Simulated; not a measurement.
# C11H24: one molecule under many settings

How do the results and run time of C11H24 respond when the settings are drawn wide?

Method: the settings change from run to run; program: unnamed code, Gaussian basis.

**1. The relaxed structure**

The geometry comes from an earlier relaxation with PBE0-D4 in a triple-zeta def2 set; it is a stationary point, not always the lowest conformer.

SMILES `CCCCCCCCCCC`, 35 atoms, charge 0, spin multiplicity 1.

Atoms are counted from 1 here; the program's logs count them from 0.

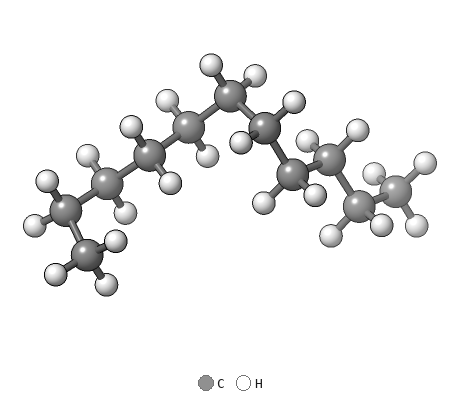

The geometry (carbon grey, hydrogen white).

As a file:

| atom | x (Å) | y (Å) | z (Å) |
| --- | --- | --- | --- |
| C1 | -0.6499 | -1.8008 | -4.4971 |
| C2 | 0.2173 | -1.6554 | -3.2590 |
| C3 | 0.2299 | -0.2410 | -2.7029 |
| C4 | 1.0937 | -0.0952 | -1.4610 |
| C5 | 1.1907 | 1.3281 | -0.9259 |
| C6 | -0.1395 | 1.9599 | -0.5239 |
| C7 | -0.9500 | 1.1659 | 0.4929 |
| C8 | -0.2396 | 0.9326 | 1.8163 |
| C9 | -1.1056 | 0.1988 | 2.8278 |
| C10 | -0.4509 | -0.0054 | 4.1880 |
| C11 | 0.7749 | -0.9043 | 4.1573 |
| H12 | -0.3016 | -1.1456 | -5.3007 |
| H13 | -1.6888 | -1.5336 | -4.2835 |
| H14 | -0.6423 | -2.8250 | -4.8773 |
| H15 | -0.1330 | -2.3436 | -2.4807 |
| H16 | 1.2446 | -1.9606 | -3.4901 |
| H17 | 0.5870 | 0.4506 | -3.4772 |
| H18 | -0.7999 | 0.0624 | -2.4808 |
| H19 | 0.7127 | -0.7623 | -0.6784 |
| H20 | 2.1044 | -0.4537 | -1.6881 |
| H21 | 1.8724 | 1.3376 | -0.0692 |
| H22 | 1.6601 | 1.9627 | -1.6866 |
| H23 | 0.0596 | 2.9586 | -0.1183 |
| H24 | -0.7520 | 2.1186 | -1.4175 |
| H25 | -1.2378 | 0.1978 | 0.0654 |
| H26 | -1.8905 | 1.6959 | 0.6828 |
| H27 | 0.6820 | 0.3682 | 1.6428 |
| H28 | 0.0704 | 1.8983 | 2.2374 |
| H29 | -2.0407 | 0.7552 | 2.9612 |
| H30 | -1.3915 | -0.7775 | 2.4150 |
| H31 | -0.1784 | 0.9713 | 4.6056 |
| H32 | -1.1897 | -0.4317 | 4.8748 |
| H33 | 1.1695 | -1.0699 | 5.1624 |
| H34 | 0.5321 | -1.8825 | 3.7310 |
| H35 | 1.5803 | -0.4744 | 3.5574 |

**2. B97M-V/cc-pVTZ**

This run has atoms shaken by 0.08 Å, density fitting with def2-universal-jkfit.

The input, in.yaml:

```yaml
crystal:
  periodic: [false, false, false]
  atoms:
    - {symbol: C, position_ang: [-0.657385, -1.823272, -4.531576]}
    - {symbol: C, position_ang: [0.175254, -1.695450, -3.262858]}
    - {symbol: C, position_ang: [0.183869, -0.201505, -2.652588]}
    - {symbol: C, position_ang: [1.162730, -0.116284, -1.460372]}
    - {symbol: C, position_ang: [1.136204, 1.281173, -1.048055]}
    - {symbol: C, position_ang: [-0.290037, 2.038101, -0.544439]}
    - {symbol: C, position_ang: [-0.990531, 1.132664, 0.496976]}
    - {symbol: C, position_ang: [-0.234428, 0.928461, 1.798873]}
    - {symbol: C, position_ang: [-1.059496, 0.224445, 2.625065]}
    - {symbol: C, position_ang: [-0.457361, 0.014657, 4.137026]}
    - {symbol: C, position_ang: [0.720557, -0.930823, 4.222445]}
    - {symbol: H, position_ang: [-0.237250, -1.255137, -5.281113]}
    - {symbol: H, position_ang: [-1.700470, -1.425924, -4.246124]}
    - {symbol: H, position_ang: [-0.662567, -2.902546, -4.801551]}
    - {symbol: H, position_ang: [-0.080852, -2.328651, -2.470851]}
    - {symbol: H, position_ang: [1.218096, -2.021731, -3.415611]}
    - {symbol: H, position_ang: [0.572920, 0.311560, -3.411362]}
    - {symbol: H, position_ang: [-0.812626, -0.007054, -2.492015]}
    - {symbol: H, position_ang: [0.680489, -0.915802, -0.620167]}
    - {symbol: H, position_ang: [2.146677, -0.522227, -1.729174]}
    - {symbol: H, position_ang: [1.953546, 1.308560, -0.080869]}
    - {symbol: H, position_ang: [1.729449, 2.003162, -1.709056]}
    - {symbol: H, position_ang: [0.054687, 2.865252, -0.188832]}
    - {symbol: H, position_ang: [-0.832790, 2.055499, -1.447692]}
    - {symbol: H, position_ang: [-1.200063, 0.326969, -0.058794]}
    - {symbol: H, position_ang: [-1.764267, 1.758278, 0.673191]}
    - {symbol: H, position_ang: [0.843692, 0.400781, 1.635850]}
    - {symbol: H, position_ang: [0.110960, 1.993734, 2.297374]}
    - {symbol: H, position_ang: [-2.090464, 0.765203, 2.967675]}
    - {symbol: H, position_ang: [-1.377815, -0.617718, 2.439495]}
    - {symbol: H, position_ang: [-0.253761, 1.038892, 4.623965]}
    - {symbol: H, position_ang: [-1.284851, -0.380812, 4.932119]}
    - {symbol: H, position_ang: [1.177153, -1.129278, 5.293658]}
    - {symbol: H, position_ang: [0.523205, -2.072866, 3.613027]}
    - {symbol: H, position_ang: [1.636254, -0.530650, 3.552247]}
basis:
  gaussian: {orbitals: cc-pVTZ, fitting: {mean_field: def2-universal-jkfit}}
hamiltonian: {xc: {name: B97M-V}}
output: {forces: true}
```

Command:

```
$ dft run in.yaml --threads 11 --pin off --events-out ev --progress --plain --max-ram 174080MiB --backend cuda --devices 0, --max-vram 75GiB
```

What it wrote, shortened:

```text
Functional definition: B97M-V
  name "B97M-V"
  cite "Mardirossian & Head-Gordon, J. Chem. Phys. 142, 074111 (2015) doi:10.1063/1.4907719"
  cite "Becke, J. Chem. Phys. 107, 8554 (1997) doi:10.1063/1.475007"
  cite "Vydrov & Van Voorhis, J. Chem. Phys. 133, 244103 (2010) doi:10.1063/1.3521275"
  # Of w^i u^j: cxij and so on, Table III.
[...]
  gx(w, u) = cx00 + cx01*u + cx02*u^2 + (cx10 + cx11*u)*w
  gss(w, u) = css00 + css02*u^2 + css10*w + (css32*w^3 + css42*w^4)*u^2
  gos(w, u) = cos00 + cos01*u + cos03*u^3 + cos10*w + cos32*w^3*u^2
[...]
      + integral(e_c_pw_mod_opposite_spin*gos(b97_w_opposite, b97_u_opposite)) + vv10(b, c)
1257 factors; integrals over basis functions are off by at most 1.1e0 eV
[...]
mean field -11798.06374002 eV, -433.5708454309 hartree, gradient 7.9e-5 eV, S^2 0.000000; 0 other end points of the search recorded, 0 dependent functions left out
[...]
reference -11798.06384320 eV, -433.5708492229 hartree; 45, 45 occupied and 621, 621 virtual orbitals, 1257 factors
Total energy: -11798.06384320 eV, -433.5708492229 hartree
Atom 0 at    -0.657385    -1.823272    -4.531576 Å, force    -1.724120    -1.434699     3.129581 eV/Å
Atom 1 at     0.175254    -1.695450    -3.262858 Å, force     1.366236     1.992042    -0.011918 eV/Å
Atom 2 at     0.183869    -0.201505    -2.652588 Å, force     1.963848    -5.805243     0.845678 eV/Å
[...]
Atom 19 at     2.146677    -0.522227    -1.729174 Å, force    -0.377016     0.352932     0.118220 eV/Å
Atom 20 at     1.953546     1.308560    -0.080869 Å, force    -2.272457     0.300827    -2.005232 eV/Å
Atom 21 at     1.729449     2.003162    -1.709056 Å, force    -1.183533    -1.216635     0.285989 eV/Å
Atom 22 at     0.054687     2.865252    -0.188832 Å, force     1.418483     5.272433     1.934234 eV/Å
Atom 23 at    -0.832790     2.055499    -1.447692 Å, force    -0.935548     0.716927    -0.652058 eV/Å
Atom 24 at    -1.200063     0.326969    -0.058794 Å, force    -1.256616    -3.376728    -1.071671 eV/Å
Atom 25 at    -1.764267     1.758278     0.673191 Å, force    -3.270125     0.942672     1.051948 eV/Å
Atom 26 at     0.843692     0.400781     1.635850 Å, force    -2.606717     0.987684     0.203091 eV/Å
Atom 27 at     0.110960     1.993734     2.297374 Å, force    -1.023388    -2.418435    -1.341637 eV/Å
Atom 28 at    -2.090464     0.765203     2.967675 Å, force     2.208184    -0.599180    -1.384593 eV/Å
Atom 29 at    -1.377815    -0.617718     2.439495 Å, force    -2.710432    -8.543766    -2.954891 eV/Å
Atom 30 at    -0.253761     1.038892     4.623965 Å, force     0.183014    -1.430716    -1.040914 eV/Å
Atom 31 at    -1.284851    -0.380812     4.932119 Å, force     1.500389     0.662465    -2.271623 eV/Å
Atom 32 at     1.177153    -1.129278     5.293658 Å, force    -1.224823     0.328478    -2.277024 eV/Å
Atom 33 at     0.523205    -2.072866     3.613027 Å, force     0.253946     3.289842     2.118518 eV/Å
Atom 34 at     1.636254    -0.530650     3.552247 Å, force    -1.945545    -0.752317     1.649449 eV/Å
Dipole moment:    -0.049639     0.063320    -0.117742 e Å
```

Run time: 14 s. Hardware: 1 × H100 with 11 threads of AMD EPYC 7R13, shared host; peak host memory 2.1 GiB.

Largest force 12.292 eV/Å, dipole 0.68 D.

**3. B3LYP/aug-cc-pVTZ**

Set apart from the defaults: the search for lower states set to light.

The input, in.yaml:

```yaml
crystal:
  periodic: [false, false, false]
  atoms:
    - {symbol: C, position_ang: [-0.649936, -1.800844, -4.497084]}
    - {symbol: C, position_ang: [0.217344, -1.655364, -3.259047]}
    - {symbol: C, position_ang: [0.229891, -0.241025, -2.702920]}
    - {symbol: C, position_ang: [1.093699, -0.095207, -1.461024]}
    - {symbol: C, position_ang: [1.190683, 1.328102, -0.925922]}
    - {symbol: C, position_ang: [-0.139482, 1.959912, -0.523914]}
    - {symbol: C, position_ang: [-0.949955, 1.165916, 0.492941]}
    - {symbol: C, position_ang: [-0.239565, 0.932564, 1.816307]}
    - {symbol: C, position_ang: [-1.105565, 0.198769, 2.827829]}
    - {symbol: C, position_ang: [-0.450929, -0.005370, 4.188009]}
    - {symbol: C, position_ang: [0.774869, -0.904328, 4.157277]}
    - {symbol: H, position_ang: [-0.301638, -1.145621, -5.300683]}
    - {symbol: H, position_ang: [-1.688816, -1.533555, -4.283523]}
    - {symbol: H, position_ang: [-0.642275, -2.825017, -4.877328]}
    - {symbol: H, position_ang: [-0.133017, -2.343603, -2.480740]}
    - {symbol: H, position_ang: [1.244614, -1.960582, -3.490103]}
    - {symbol: H, position_ang: [0.586956, 0.450579, -3.477216]}
    - {symbol: H, position_ang: [-0.799857, 0.062398, -2.480847]}
    - {symbol: H, position_ang: [0.712699, -0.762337, -0.678378]}
    - {symbol: H, position_ang: [2.104372, -0.453668, -1.688118]}
    - {symbol: H, position_ang: [1.872419, 1.337621, -0.069152]}
    - {symbol: H, position_ang: [1.660138, 1.962668, -1.686569]}
    - {symbol: H, position_ang: [0.059621, 2.958649, -0.118289]}
    - {symbol: H, position_ang: [-0.752040, 2.118629, -1.417490]}
    - {symbol: H, position_ang: [-1.237755, 0.197843, 0.065444]}
    - {symbol: H, position_ang: [-1.890482, 1.695895, 0.682796]}
    - {symbol: H, position_ang: [0.681953, 0.368236, 1.642777]}
    - {symbol: H, position_ang: [0.070398, 1.898281, 2.237370]}
    - {symbol: H, position_ang: [-2.040652, 0.755192, 2.961227]}
    - {symbol: H, position_ang: [-1.391467, -0.777488, 2.415043]}
    - {symbol: H, position_ang: [-0.178403, 0.971307, 4.605621]}
    - {symbol: H, position_ang: [-1.189719, -0.431747, 4.874815]}
    - {symbol: H, position_ang: [1.169489, -1.069855, 5.162441]}
    - {symbol: H, position_ang: [0.532102, -1.882508, 3.731048]}
    - {symbol: H, position_ang: [1.580297, -0.474401, 3.557434]}
basis:
  gaussian: {orbitals: aug-cc-pVTZ}
hamiltonian: {xc: {name: B3LYP}}
scf: {lower_state_search: light}
output: {forces: true}
```

Same command.

What it wrote, shortened:

```text
Functional definition: B3LYP
  name "B3LYP"
  cite "Stephens, Devlin, Chabalowski & Frisch, J. Phys. Chem. 98, 11623 (1994) doi:10.1021/j100096a001"
  cite "Becke, Phys. Rev. A 38, 3098 (1988) doi:10.1103/PhysRevA.38.3098"
  cite "Lee, Yang & Parr, Phys. Rev. B 37, 785 (1988) doi:10.1103/PhysRevB.37.785"
  cite "Vosko, Wilk & Nusair, Can. J. Phys. 58, 1200 (1980) doi:10.1139/p80-159"
[...]
3703 factors; their error is unknown
[...]
mean field -11804.58689718 eV, -433.8105670349 hartree, gradient 2.5e-5 eV, S^2 0.000000; 0 other end points of the search recorded, 0 dependent functions left out
[...]
reference -11804.58742860 eV, -433.8105865644 hartree; 45, 45 occupied and 1013, 1013 virtual orbitals, 3703 factors
Total energy: -11804.58742860 eV, -433.8105865644 hartree
Atom 0 at    -0.649936    -1.800844    -4.497084 Å, force    -0.144978    -0.056004    -0.220658 eV/Å
[...]
Atom 25 at    -1.890482     1.695895     0.682796 Å, force     0.042845    -0.026747    -0.015634 eV/Å
Atom 26 at     0.681953     0.368236     1.642777 Å, force    -0.074445     0.052832     0.024639 eV/Å
Atom 27 at     0.070398     1.898281     2.237370 Å, force    -0.015034    -0.048888    -0.019982 eV/Å
Atom 28 at    -2.040652     0.755192     2.961227 Å, force     0.041804    -0.036400    -0.002075 eV/Å
Atom 29 at    -1.391467    -0.777488     2.415043 Å, force     0.003564     0.049989     0.029458 eV/Å
Atom 30 at    -0.178403     0.971307     4.605621 Å, force    -0.017523    -0.053694    -0.009375 eV/Å
Atom 31 at    -1.189719    -0.431747     4.874815 Å, force     0.040765     0.025642    -0.024492 eV/Å
Atom 32 at     1.169489    -1.069855     5.162441 Å, force    -0.009510    -0.001125    -0.047169 eV/Å
Atom 33 at     0.532102    -1.882508     3.731048 Å, force     0.023456     0.039124     0.028653 eV/Å
Atom 34 at     1.580297    -0.474401     3.557434 Å, force    -0.034102    -0.039681     0.048402 eV/Å
Dipole moment:     0.001633     0.010655     0.013881 e Å
```

Wall time 22 s (1 × H100 with 11 threads of AMD EPYC 7R13, shared host); peak host memory 2.1 GiB.

Largest force 0.314 eV/Å, dipole 0.08 D.

**4. wB97X/aug-cc-pVDZ**

Options: charge +1, multiplicity 2, density fitting with def2-universal-jkfit, the search for lower states set to off.

Edit in.yaml of step 3 so:

```diff
@@ -39,5 +39,6 @@
 basis:
-  gaussian: {orbitals: aug-cc-pVTZ}
-hamiltonian: {xc: {name: B3LYP}}
-scf: {lower_state_search: light}
-output: {forces: true}
+  gaussian: {orbitals: aug-cc-pVDZ, fitting: {mean_field: def2-universal-jkfit}}
+total_charge: 1
+magnetization: {spin_polarized: true, initial_magnetization: 1}
+hamiltonian: {xc: {name: wB97X}}
+scf: {lower_state_search: off}
```

Launched as before.

What it wrote, shortened:

```text
Functional definition: wB97X
  name "wB97X"
  cite "Chai & Head-Gordon, J. Chem. Phys. 128, 084106 (2008) doi:10.1063/1.2834918"
  cite "Becke, J. Chem. Phys. 107, 8554 (1997) doi:10.1063/1.475007"
[...]
  # The coefficients of nought are those of the uniform gas.
[...]
      + exact_x_lr(omega)
[...]
      + integral(e_c_pw_opposite_spin*poly(b97_u_opposite, 1, cos1, cos2, cos3, cos4))
[...]
1257 factors; integrals over basis functions are off by at most 2.4e-1 eV
1257 factors; integrals over basis functions are off by at most 8.6e-5 eV
[...]
mean field -11787.65632589 eV, -433.1883800162 hartree, gradient 2.0e-6 eV, S^2 0.754478; 0 other end points of the search recorded, 0 dependent functions left out
reference -11787.65620349 eV, -433.1883755179 hartree; 45, 44 occupied and 424, 425 virtual orbitals, 1257 factors
Total energy: -11787.65620349 eV, -433.1883755179 hartree
Checks for a lower state left out: stability, starts, cluster_reference, orbital_swaps, neighbouring_geometries, increment
```

Run time: 25 s. Hardware: 1 × H100 with 11 threads of AMD EPYC 7R13, shared host; peak host memory 2.1 GiB.

⟨S²⟩ 0.754.

**5. BHLYP/6-31G***

This run has finite nuclei.

Edit in.yaml of step 4 so:

```diff
@@ -39,6 +39,4 @@
 basis:
-  gaussian: {orbitals: aug-cc-pVDZ, fitting: {mean_field: def2-universal-jkfit}}
-total_charge: 1
-magnetization: {spin_polarized: true, initial_magnetization: 1}
-hamiltonian: {xc: {name: wB97X}}
-scf: {lower_state_search: off}
+  gaussian: {orbitals: "6-31G*", nuclear_model: gaussian}
+hamiltonian: {xc: {name: BHLYP}}
+output: {forces: true}
```

Command:

```
$ dft run in.yaml --threads 11 --pin off --events-out ev --progress --plain --max-ram 174080MiB --backend cpu
```

What it wrote, shortened:

```text
Functional definition: BHLYP
  name "BHLYP"
  cite "Becke, J. Chem. Phys. 98, 1372 (1993) doi:10.1063/1.464304"
  cite "Becke, Phys. Rev. A 38, 3098 (1988) doi:10.1103/PhysRevA.38.3098"
  cite "Lee, Yang & Parr, Phys. Rev. B 37, 785 (1988) doi:10.1103/PhysRevB.37.785"
[...]
2358 factors; integrals over basis functions are off by at most 7.8e-4 eV
[...]
mean field -11792.06665340 eV, -433.3504565627 hartree, gradient 5.3e-5 eV, S^2 0.000000; 0 other end points of the search recorded, 0 dependent functions left out
[...]
reference -11792.06687827 eV, -433.3504648262 hartree; 45, 45 occupied and 168, 168 virtual orbitals, 2358 factors
Total energy: -11792.06687827 eV, -433.3504648262 hartree
Atom 0 at    -0.649936    -1.800844    -4.497084 Å, force    -0.152487    -0.020512    -0.219431 eV/Å
[...]
Atom 25 at    -1.890482     1.695895     0.682796 Å, force     0.161148    -0.082863    -0.034699 eV/Å
Atom 26 at     0.681953     0.368236     1.642777 Å, force    -0.174617     0.105989     0.038092 eV/Å
Atom 27 at     0.070398     1.898281     2.237370 Å, force    -0.052410    -0.169011    -0.073842 eV/Å
Atom 28 at    -2.040652     0.755192     2.961227 Å, force     0.160100    -0.098497    -0.012913 eV/Å
Atom 29 at    -1.391467    -0.777488     2.415043 Å, force     0.043190     0.171482     0.079931 eV/Å
Atom 30 at    -0.178403     0.971307     4.605621 Å, force    -0.044063    -0.177100    -0.065161 eV/Å
Atom 31 at    -1.189719    -0.431747     4.874815 Å, force     0.130740     0.067551    -0.115883 eV/Å
Atom 32 at     1.169489    -1.069855     5.162441 Å, force    -0.065710     0.025667    -0.157151 eV/Å
Atom 33 at     0.532102    -1.882508     3.731048 Å, force     0.045532     0.158820     0.075230 eV/Å
Atom 34 at     1.580297    -0.474401     3.557434 Å, force    -0.131071    -0.078541     0.110211 eV/Å
Dipole moment:     0.001169     0.006181     0.008673 e Å
```

Run time: 5.5 s. Hardware: 11 threads of AMD EPYC 7R13, shared host; peak memory 2.1 GiB.

Largest force 0.332 eV/Å, dipole 0.05 D.

**6. wB97X-V/aug-cc-pVDZ**

This run has atoms shaken by 0.03 Å, density fitting with def2-universal-jkfit, high accuracy, the search for lower states set to off.

The input, in.yaml:

```yaml
crystal:
  periodic: [false, false, false]
  atoms:
    - {symbol: C, position_ang: [-0.654658, -1.739299, -4.519829]}
    - {symbol: C, position_ang: [0.216398, -1.675912, -3.234730]}
    - {symbol: C, position_ang: [0.239471, -0.291939, -2.709442]}
    - {symbol: C, position_ang: [1.106522, -0.101014, -1.460038]}
    - {symbol: C, position_ang: [1.171476, 1.312895, -0.946453]}
    - {symbol: C, position_ang: [-0.114881, 1.930679, -0.531013]}
    - {symbol: C, position_ang: [-1.009238, 1.198171, 0.488162]}
    - {symbol: C, position_ang: [-0.251648, 0.950334, 1.849332]}
    - {symbol: C, position_ang: [-1.067185, 0.153412, 2.848753]}
    - {symbol: C, position_ang: [-0.488173, -0.034251, 4.144767]}
    - {symbol: C, position_ang: [0.752676, -0.882378, 4.219121]}
    - {symbol: H, position_ang: [-0.258152, -1.176697, -5.311065]}
    - {symbol: H, position_ang: [-1.704885, -1.576212, -4.255141]}
    - {symbol: H, position_ang: [-0.605575, -2.818835, -4.844927]}
    - {symbol: H, position_ang: [-0.141470, -2.292235, -2.480037]}
    - {symbol: H, position_ang: [1.276943, -1.976776, -3.454234]}
    - {symbol: H, position_ang: [0.584687, 0.468640, -3.466269]}
    - {symbol: H, position_ang: [-0.846353, 0.115415, -2.483047]}
    - {symbol: H, position_ang: [0.715444, -0.752204, -0.678315]}
    - {symbol: H, position_ang: [2.132189, -0.463096, -1.676176]}
    - {symbol: H, position_ang: [1.908260, 1.355867, -0.043424]}
    - {symbol: H, position_ang: [1.622954, 1.884558, -1.668593]}
    - {symbol: H, position_ang: [0.062815, 2.950887, -0.118275]}
    - {symbol: H, position_ang: [-0.735323, 2.071281, -1.446643]}
    - {symbol: H, position_ang: [-1.217270, 0.276614, 0.075040]}
    - {symbol: H, position_ang: [-1.837645, 1.696486, 0.681000]}
    - {symbol: H, position_ang: [0.690628, 0.377230, 1.612398]}
    - {symbol: H, position_ang: [0.067140, 1.883299, 2.231578]}
    - {symbol: H, position_ang: [-2.041940, 0.758274, 2.963278]}
    - {symbol: H, position_ang: [-1.416136, -0.762916, 2.378512]}
    - {symbol: H, position_ang: [-0.239333, 0.956665, 4.612055]}
    - {symbol: H, position_ang: [-1.209591, -0.421633, 4.861397]}
    - {symbol: H, position_ang: [1.187987, -1.042330, 5.197177]}
    - {symbol: H, position_ang: [0.474299, -1.821317, 3.747565]}
    - {symbol: H, position_ang: [1.534505, -0.476997, 3.608694]}
basis:
  gaussian: {orbitals: aug-cc-pVDZ, fitting: {mean_field: def2-universal-jkfit}}
hamiltonian: {xc: {name: wB97X-V}}
accuracy: high
scf: {lower_state_search: off}
output: {forces: true}
```

Command:

```
$ dft run in.yaml --threads 11 --pin off --events-out ev --progress --plain --max-ram 174080MiB --backend cuda --devices 0, --max-vram 75GiB
```

What it wrote, shortened:

```text
Functional definition: wB97X-V
  name "wB97X-V"
  cite "Mardirossian & Head-Gordon, Phys. Chem. Chem. Phys. 16, 9904 (2014) doi:10.1039/C3CP54374A"
  cite "Becke, J. Chem. Phys. 107, 8554 (1997) doi:10.1063/1.475007"
  cite "Vydrov & Van Voorhis, J. Chem. Phys. 133, 244103 (2010) doi:10.1063/1.3521275"
[...]
      + integral(e_c_pw_opposite_spin*poly(b97_u_opposite, cos0, cos1)) + vv10(b, c)
[...]
1257 factors; integrals over basis functions are off by at most 2.5e-1 eV
1257 factors; integrals over basis functions are off by at most 8.9e-5 eV
[...]
mean field -11796.58838579 eV, -433.5166271629 hartree, gradient 9.4e-8 eV, S^2 0.000000; 0 other end points of the search recorded, 0 dependent functions left out
[...]
reference -11796.58838482 eV, -433.5166271274 hartree; 45, 45 occupied and 424, 424 virtual orbitals, 1257 factors
Total energy: -11796.58838482 eV, -433.5166271274 hartree
[...]
Atom 27 at     0.067140     1.883299     2.231578 Å, force     0.377816     1.459515     0.828826 eV/Å
Atom 28 at    -2.041940     0.758274     2.963278 Å, force     0.969790    -0.734318     0.056131 eV/Å
Atom 29 at    -1.416136    -0.762916     2.378512 Å, force     0.098948    -0.673327    -0.153623 eV/Å
Atom 30 at    -0.239333     0.956665     4.612055 Å, force    -0.138887    -0.238115    -0.447202 eV/Å
Atom 31 at    -1.209591    -0.421633     4.861397 Å, force    -0.500862    -0.414769     0.116852 eV/Å
Atom 32 at     1.187987    -1.042330     5.197177 Å, force    -0.193564    -0.092091     0.621676 eV/Å
Atom 33 at     0.474299    -1.821317     3.747565 Å, force     0.246709    -0.824038     0.069674 eV/Å
Atom 34 at     1.534505    -0.476997     3.608694 Å, force     0.799867     0.487017    -0.604597 eV/Å
Dipole moment:    -0.001378    -0.003755    -0.015057 e Å
Checks for a lower state left out: stability, starts, cluster_reference, orbital_swaps, neighbouring_geometries, increment
```

Run time: 21 s. Hardware: 1 × H100 with 11 threads of AMD EPYC 7R13, shared host; peak host memory 2.1 GiB.

Largest force 6.459 eV/Å, dipole 0.07 D.

(Part 1 of 2 ends here.)
